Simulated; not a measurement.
# Li₂CoP₂O₇: contact shifts fall as the crystal warms

Li₂CoP₂O₇ (space group P1, No. 1). Its Co ions each carry a spin of 3/2, and some of their spin density reaches the other nuclei. That density was computed with r²SCAN, relaxed atoms and all moments parallel, and scaled down to the polarisation that a field gives above the ordering temperature, as S(S + 1)/(T − θ), with θ set to zero, which leaves the size of the shifts rough.

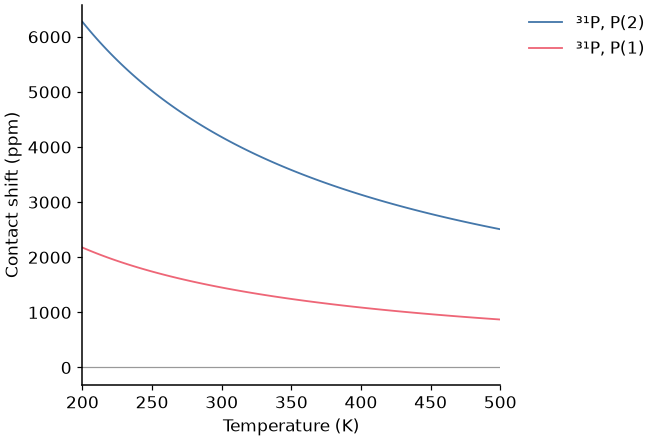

Of the nuclei drawn, P(2) shifts most, from 5700 ppm at 220 K to 2610 ppm at 480 K. Nearest Co atoms: three at 3.18 Å from P(2); one at 3.26 Å from P(1). That doubling the temperature halves each shift follows from θ = 0 (Curie's law). Li and O are not drawn. Ordinary chemical shifts hardly change with temperature, so such a plot tells the two apart. Orbital shifts and those from an anisotropic g aren't included. The moment is taken as spin alone, though Co in this state can carry an orbital part. The run says nothing on whether this crystal structure is the stable one.

Measured cost: 1.9 min on 8 threads of Arm Neoverse V1, shared host (SCF and fields at the nuclei, r2SCAN, spin-polarised, Li2CoP2O7, 24 atoms, k-mesh 4×3×3, cutoff 500 eV).
